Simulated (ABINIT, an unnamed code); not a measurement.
# AgBr (Bromargyrite): G0W0 with ABINIT, start to end, part 2 of 2

How does a plane-wave GW calculation on AgBr (Bromargyrite) run from the first input to the gap?

ABINIT 10.8.3; PBE and many-body steps on it, plane waves. Known limits of the many-body steps: not at the basis limit; d shell near the gap, gap tends to lie low; no spin-orbit coupling; coarse k mesh.

So far. Step 2 (Ground state): The gap is indirect, with the least direct gap 1.87 eV higher. Step 3 (Bands along the symmetry lines): The gap is 0.676 eV, as in the run before at this level.

### 4. Empty states on the mesh, 4×4×4 mesh, 114 bands

Level of this step: DFT, PBE, plane waves, norm-conserving pseudopotentials (ABINIT).

The sums over transitions need many empty states on a uniform mesh; this step solves for them.

run.abi reads:

```
acell 3*1.0 Angstrom
rprim 
  0.000000000000 2.887250000000 2.887250000000
  2.887250000000 0.000000000000 2.887250000000
  2.887250000000 2.887250000000 0.000000000000
ntypat 2
znucl 47 35
natom 2
typat 1 2
xred 
  0.000000000000 0.000000000000 0.000000000000
  0.500000000000 0.500000000000 0.500000000000
pp_dirpath "pseudos"
pseudos "Ag.upf, Br.upf"
ecut 37
ngkpt 4 4 4
nshiftk 1
shiftk 0 0 0
kptopt 1
chksymbreak 0
irdden 1
istwfk *1
nband 114
prtvol 0
optdriver 6
gwr_task "HDIAGO"
paral_kgb 0
occopt 1
indata_prefix "in"
outdata_prefix "out"
tmpdata_prefix "tmp"
```

Command:

```
$ OMP_NUM_THREADS=1 mpirun -n 8 abinit run.abi > log
```

Numbers of over 12 decimals in the logs are rounded to 6 here.

Log:

```text
[banner, memory and clock lines left out]
.Version 10.8.3 of ABINIT. v10.8.2 released Aug 2026.

 Symmetries : space group Fm -3 m (#225); Bravais cF (face-center cubic)
[... echo of the input left out ...]
== DATASET  1 ==================================================================
-   mpi_nproc: 8, omp_nthreads: 1 (-1 if OMP is not activated)

--- !DatasetInfo
iteration_state: {dtset: 1, }
dimensions: {natom: 2, nkpt: 8, mband: 114, nsppol: 1, nspinor: 1, nspden: 1, mpw: 3512, }
cutoff_energies: {ecut:  37.0, pawecutdg:  -1.0, }
electrons: {nelect:   2.60000000E+01, charge:   0.00000000E+00, occopt:   1.00000000E+00, tsmear:   1.00000000E-02, }

.Using double precision arithmetic; gwpc =  8

- Reading GS density from: in_DEN

--- Pseudopotential description ------------------------------------------------
- Ag Generated using ONCVPSP code by D. R. Hamann
- 47.00000  19.00000  171031                  znucl, zion, pspdat
12 -101130 2 -1 1538                          pspcod,pspxc,lmax,lloc,mmax
     nproj     2     2     2
  pspatm : epsatm=   27.55768671
         --- l  ekb(1:nproj) -->
             0    9.557566   -0.414742
             1    3.443234   -0.133519
             2   -1.597169   -0.391124
 pspatm: atomic psp has been read  and splines computed

- Br Generated using ONCVPSP code by D. R. Hamann
- 35.00000   7.00000  171031                  znucl, zion, pspdat
12 -101130 2 -1 1098                          pspcod,pspxc,lmax,lloc,mmax
     nproj     2     2     2
  pspatm : epsatm=   11.64859065
         --- l  ekb(1:nproj) -->
             0    8.455549    0.878460
             1    5.292495    0.880691
             2    2.589748    0.385882
 pspatm: atomic psp has been read  and splines computed

   1.01936321E+03                                ecore*ucvol(ha*bohr**3)

 Total charge density [el/Bohr^3]
)     Maximum=    2.1427E+00  at reduced coord.    0.0667    0.9111    0.9778
)     Minimum=    2.0579E-03  at reduced coord.    0.5111    0.4889    0.4889
   Integrated=    2.6000E+01

 === KS gaps after direct diagonalization ===
 Indirect band gap semiconductor
 Fundamental gap:     0.676 (eV)
   VBM:     4.662 (eV) at k: [ 5.0000E-01,  0.0000E+00,  0.0000E+00]
   CBM:     5.338 (eV) at k: [ 0.0000E+00,  0.0000E+00,  0.0000E+00]
 Direct gap:         2.544 (eV) at k: [ 0.0000E+00,  0.0000E+00,  0.0000E+00]

== END DATASET(S) ==============================================================

 -outvars: echo values of variables after computation  --------
           etotal      0.0000000000E+00
            nband         114
             nkpt           8
          spgroup         225
 [... the other variables as echoed above ...]

 Calculation completed.
```

This step gave:

| Quantity | Value |
| --- | --- |
| gap | 0.6764 eV |
| k of the valence top | 0.5, 0, 0 |
| k of the conduction bottom | 0, 0, 0 |
| least direct gap | 2.544 eV |
| k points computed | 8 |
| lowest point of the top converged band, above the valence top | 80.8682 eV |

On this mesh the gap is 0.676 eV.

### 5. Screening, 4×4×4 mesh, 106 bands, screening to 149.7 eV

The RPA dielectric matrix is built and inverted for each q.

This step: RPA screening on PBE, plane waves, norm-conserving pseudopotentials.

Edit run.abi of step 4 so:

```diff
@@ -20,10 +20,11 @@
 chksymbreak 0
-irdden 1
 istwfk *1
-nband 114
-prtvol 0
-optdriver 6
-gwr_task "HDIAGO"
-paral_kgb 0
 occopt 1
+irdwfk 1
+optdriver 3
+nband 106
+ecuteps 5.5
+inclvkb 2
+awtr 1
+symchi 1
 indata_prefix "in"
```

Log:

```text
.Version 10.8.3 of ABINIT. v10.8.2 released Aug 2026.

 Symmetries : space group Fm -3 m (#225); Bravais cF (face-center cubic)
[... echo of the input left out ...]
== DATASET  1 ==================================================================
-   mpi_nproc: 8, omp_nthreads: 1 (-1 if OMP is not activated)

--- !DatasetInfo
iteration_state: {dtset: 1, }
dimensions: {natom: 2, nkpt: 8, mband: 106, nsppol: 1, nspinor: 1, nspden: 1, mpw: 3512, }
cutoff_energies: {ecut:  37.0, pawecutdg:  -1.0, }
electrons: {nelect:   2.60000000E+01, charge:   0.00000000E+00, occopt:   1.00000000E+00, tsmear:   1.00000000E-02, }

 SCREENING: Calculation of the susceptibility and dielectric matrices

 Based on a program developped by R.W. Godby, V. Olevano, G. Onida, and L. Reining.
 Incorporated in ABINIT by V. Olevano, G.-M. Rignanese, and M. Torrent.
.Using double precision arithmetic ; gwpc =  8

[... cell and pseudopotentials left out ...]
--------------------------------------------------------------------------------

 ==== K-mesh for the wavefunctions ====
 Number of points in the irreducible wedge :     8
[... list of points left out ...]
 Together with 48 symmetry operations and time-reversal symmetry
 yields    64 points in the full Brillouin Zone.

 ==== Q-mesh for the screening function ====
 Number of points in the irreducible wedge :     8
[... list of points left out ...]
 Together with 48 symmetry operations and time-reversal symmetry
 yields    64 points in the full Brillouin Zone.

 setmesh: FFT mesh size selected  =    30x   30x   30
          total number of points  =        27000

 vcoul_init : cutoff-mode = AUXILIARY_FUNCTION
 q-points for optical limit:   1
     1)      0.000010    0.000020    0.000030

- screening: taking advantage of time-reversal symmetry
- Maximum band index for partially occupied states nbvw = 13
- Remaining bands to be divided among processors   nbcw = 93
- Number of bands treated by each node ~11

 Number of electrons calculated from density =   26.0000; Expected =   26.0000
 average of density, n =  0.080038
 r_s =    1.4395
 omega_plasma =   27.2899 [eV]

 calculating chi0 at frequencies [eV] :
  1    0.000000E+00    0.000000E+00
  2    0.000000E+00    2.728993E+01

--------------------------------------------------------------------------------
  q-point number  1        q = ( 0.000000, 0.000000, 0.000000) [r.l.u.]
--------------------------------------------------------------------------------
[... chi0 elements left out ...]
 For q-point:  0.000010 0.000020 0.000030
  dielectric constant =   6.7296
  dielectric constant without local fields =   7.2694

  Average fulfillment of the sum rule on Im[epsilon] for q-point    1 :     67.55  [%]
[... wings left out ...]
  q-point number  2        q = ( 0.250000, 0.000000, 0.000000) [r.l.u.]
--------------------------------------------------------------------------------
[... chi0 elements left out ...]
  Average fulfillment of the sum rule on Im[epsilon] for q-point    2 :     80.49  [%]

 [... 6 further q-points ...]
```

This step gave:

```
ε∞ with local fields, on this mesh, along the program's q direction : 6.730
the same without local fields                                       : 7.269
plasma frequency                                                    : 27.29 eV
plane waves in the screening matrix                                 : 181
```

Local fields lower ε∞ by 7 %. On a Γ-centred mesh this coarse the value itself is usually too large, while a short band sum pulls it down.

### 6. Self-energy, 4×4×4 mesh, 106 bands, screening to 149.7 eV

The self-energy is evaluated for the states that the input lists, and the levels follow from it, in one-shot runs by the linearised quasiparticle equation.

This step: G0W0 on PBE, plane waves, norm-conserving pseudopotentials.

Edit run.abi of step 5 so:

```diff
@@ -23,8 +23,17 @@
 irdwfk 1
-optdriver 3
+optdriver 4
 nband 106
+gwcalctyp 0
+ecutsigx 37
+symsigma 1
+nkptgw 2
+kptgw 
+  0.5000000000 0.0000000000 0.0000000000
+  0.0000000000 0.0000000000 0.0000000000
+bdgw 
+  12 15
+  11 17
 ecuteps 5.5
-inclvkb 2
-awtr 1
-symchi 1
+irdscr 1
+ppmodel 1
 indata_prefix "in"
```

Log:

```text
.Version 10.8.3 of ABINIT. v10.8.2 released Aug 2026.

 Symmetries : space group Fm -3 m (#225); Bravais cF (face-center cubic)
[... echo of the input left out ...]
== DATASET  1 ==================================================================
-   mpi_nproc: 8, omp_nthreads: 1 (-1 if OMP is not activated)

--- !DatasetInfo
iteration_state: {dtset: 1, }
dimensions: {natom: 2, nkpt: 8, mband: 106, nsppol: 1, nspinor: 1, nspden: 1, mpw: 3512, }
cutoff_energies: {ecut:  37.0, pawecutdg:  -1.0, }
electrons: {nelect:   2.60000000E+01, charge:   0.00000000E+00, occopt:   1.00000000E+00, tsmear:   1.00000000E-02, }

 SIGMA: Calculation of the GW corrections

 Based on a program developped by R.W. Godby, V. Olevano, G. Onida, and L. Reining.
 Incorporated in ABINIT by V. Olevano, G.-M. Rignanese, and M. Torrent.
.Using double precision arithmetic ; gwpc =  8

[... cell and pseudopotentials left out ...]
--------------------------------------------------------------------------------

 ==== K-mesh for the wavefunctions ====
 Number of points in the irreducible wedge :     8
[... list of points left out ...]
 Together with 48 symmetry operations and time-reversal symmetry
 yields    64 points in the full Brillouin Zone.

 ==== Q-mesh for screening function ====
 Number of points in the irreducible wedge :     8
[... list of points left out ...]
 Together with 48 symmetry operations and time-reversal symmetry
 yields    64 points in the full Brillouin Zone.

 vcoul_init : cutoff-mode = AUXILIARY_FUNCTION
 q-points for optical limit:   1
     1)      0.000010    0.000020    0.000030
 setmesh: FFT mesh size selected  =    45x   45x   45
          total number of points  =        91125

 Number of electrons calculated from density =   26.0000; Expected =   26.0000
 average of density, n =  0.080038
 r_s =    1.4395
 omega_plasma =   27.2899 [eV]

 === KS Band Gaps ===
  >>>> For spin  1
   Minimum direct gap =   2.5442 [eV], located at k-point      :   0.0000  0.0000  0.0000
   Fundamental gap    =   0.6764 [eV], Top of valence bands at :   0.5000  0.0000  0.0000
                                       Bottom of conduction at :   0.0000  0.0000  0.0000
 SIGMA fundamental parameters:
 PLASMON POLE MODEL  1
 number of plane-waves for SigmaX                 3479
 number of plane-waves for SigmaC and W            181
 number of plane-waves for wavefunctions          3479
 number of bands                                   106
 number of independent spin polarizations            1
 number of spinorial components                      1
 number of k-points in IBZ                           8
 number of q-points in IBZ                           8
 number of symmetry operations                      48
 number of k-points in BZ                           64
 number of q-points in BZ                           64
 number of frequencies for dSigma/dE                 9
 frequency step for dSigma/dE [eV]                0.25
 number of omega for Sigma on real axis              0
 max omega for Sigma on real axis  [eV]           0.00
 zcut for avoiding poles [eV]                     0.10

 EPSILON^-1 parameters (SCR file):
 dimension of the eps^-1 matrix on file            181
 dimension of the eps^-1 matrix used               181
 number of plane-waves for wavefunctions          3479
 number of bands                                   106
 number of q-points in IBZ                           8
 number of frequencies                               2
 number of real frequencies                          1
 number of imag frequencies                          1

 matrix elements of self-energy operator (all in [eV])

 Perturbative Calculation

--- !SelfEnergy_ee
iteration_state: {dtset: 1, }
kpoint     : [   0.500,    0.000,    0.000, ]
spin       : 1
KS_gap     :    3.789
QP_gap     :    4.536
Delta_QP_KS:    0.746
data: !SigmaeeData |
     Band     E0 <VxcDFT>   SigX SigC(E0)      Z dSigC/dE  Sig(E)    E-E0       E
       12   4.662 -19.756 -24.013   3.485   0.798  -0.254 -20.372  -0.616   4.046
       13   4.662 -19.756 -24.013   3.485   0.798  -0.254 -20.372  -0.616   4.046
       14   8.451  -8.729  -4.696  -3.876   0.832  -0.202  -8.599   0.130   8.582
       15  11.151 -13.263  -7.266  -4.968   0.799  -0.252 -12.441   0.822  11.973

--- !SelfEnergy_ee
iteration_state: {dtset: 1, }
kpoint     : [   0.000,    0.000,    0.000, ]
spin       : 1
KS_gap     :    2.544
QP_gap     :    3.659
Delta_QP_KS:    1.115
data: !SigmaeeData |
     Band     E0 <VxcDFT>   SigX SigC(E0)      Z dSigC/dE  Sig(E)    E-E0       E
       11   2.794 -13.189 -16.662   2.462   0.797  -0.254 -13.995  -0.806   1.988
       12   2.794 -13.189 -16.662   2.462   0.797  -0.254 -13.995  -0.806   1.988
       13   2.794 -13.189 -16.662   2.462   0.797  -0.254 -13.995  -0.806   1.988
       14   5.338 -10.519  -6.429  -3.715   0.826  -0.211 -10.210   0.309   5.648
       15  14.594 -11.297  -6.448  -4.277   0.819  -0.221 -10.828   0.469  15.063
       16  14.594 -11.297  -6.448  -4.277   0.819  -0.221 -10.828   0.469  15.063
       17  14.594 -11.297  -6.448  -4.277   0.819  -0.221 -10.828   0.469  15.063

== END DATASET(S) ==============================================================
================================================================================

 -outvars: echo values of variables after computation  --------
           etotal      0.0000000000E+00
            nband         106
             nkpt           8
          spgroup         225
 [... the other variables as echoed above ...]

 Calculation completed.
```

Numbers from this step:

```
G0W0 gap on the points computed              : 1.602 eV
starting gap on the mesh                     : 0.6764 eV
k of the valence top                         : 0.5, 0, 0
k of the conduction bottom                   : 0, 0, 0
Z at the valence top                         : 0.798
Z at the conduction bottom                   : 0.826
least direct G0W0 gap on the computed points : 3.660 eV
```

The gap on the mesh goes from 0.68 eV to 1.60 eV, a correction of +0.93 eV.

Limits: finite bands, cutoff and mesh; d shell near the gap, gap tends to lie low; no spin-orbit coupling; coarse k mesh. v1 is the top filled band, c1 the lowest empty one. Levels before and after the correction, in eV, zero at the valence-band top of each column:

```csv
,conduction bottom,valence top
Kohn-Sham,0.68,0.00
G0W0,1.60,0.00
```

|  | level | energy (eV) |
| --- | --- | --- |
| Kohn-Sham | (0.5 0 0) v2-v1 | 0.000 |
| Kohn-Sham | (0.5 0 0) c1 | 3.789 |
| Kohn-Sham | (0.5 0 0) c2 | 6.489 |
| Kohn-Sham | Γ v3-v1 | -1.868 |
| Kohn-Sham | Γ c1 | 0.676 |
| Kohn-Sham | Γ c2-c4 | 9.932 |
| G0W0 | (0.5 0 0) v2-v1 | 0.000 |
| G0W0 | (0.5 0 0) c1 | 4.536 |
| G0W0 | (0.5 0 0) c2 | 7.927 |
| G0W0 | Γ v3-v1 | -2.058 |
| G0W0 | Γ c1 | 1.602 |
| G0W0 | Γ c2-c4 | 11.017 |

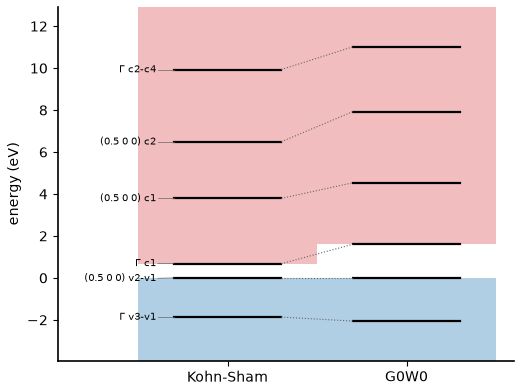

Levels before and after the correction. Shaded: valence and conduction bands.

### 8. Summary of results

```yaml
pbe_gap: 0.68 eV, indirect
g0w0_gap_on_the_mesh: 1.60 eV
gw_settings: 4×4×4 mesh, 106 bands, screening to 149.7 eV, Godby-Needs plasmon pole
known_limits: not at the basis limit; d shell near the gap, gap tends to lie low; no spin-orbit coupling; coarse k mesh
```

**Reading.** G0W0 moves the gap on the mesh from 0.68 eV to 1.60 eV (+0.93 eV), with Z of 0.80 and 0.83 at the edges. Local fields lower the RPA ε∞ on this mesh from 7.27 to 6.73; a Γ-centred mesh this coarse tends to raise both, most where the direct gap is narrow, while a short band sum lowers them. Only 2 of the mesh's irreducible points were corrected, so a valley elsewhere could overtake. The dearest step here is «empty states on the mesh». Bands and cutoff are finite, so the gap is not at the basis limit. The miss can reach some tenths of an eV and take either sign; the mesh is an error of its own. In the G0W0 run levels were corrected at 2 k points alone, so a gap called «on the mesh» is the least over those, and an edge elsewhere would be missed. The 4×4×4 mesh is coarse for this cell, which bears on the long-range parts of exchange and screening. A d shell, filled or nearly so, lies near the gap. One-shot GW converges very slowly in bands there, not always from below, and on a semilocal start the gap tends to come out low; starts rich in exact exchange can overshoot instead. The many-body steps are scalar-relativistic: spin-orbit coupling is not in them.

[Paths, hosts, dates, memory and timing lines, banners, echoed tables and standing remarks are left out of the program output.]

[Logs are printed without paths, hosts, clocks, repeated set-up lines and the standing remarks that a program may print on its own settings, such as how far it seeks lower states.]

[Runs of the session that timed out or met a known fault of the program may be left out.]

[Hosts, paths, dates, database ids (printed as entryN), source tags and the programs' standing remarks are cut or masked in the printed files.]

[G0W0 gaps are taken among the corrected bands and points alone; a level outside them can change the order at an edge.]

[Where the unnamed code stands beside ABINIT at settings called matched, ABINIT's density can come from a denser mesh and the files from another edition; pairs whose starting gaps differed by over 0.03 eV were left out, so agreement reads better than it is.]
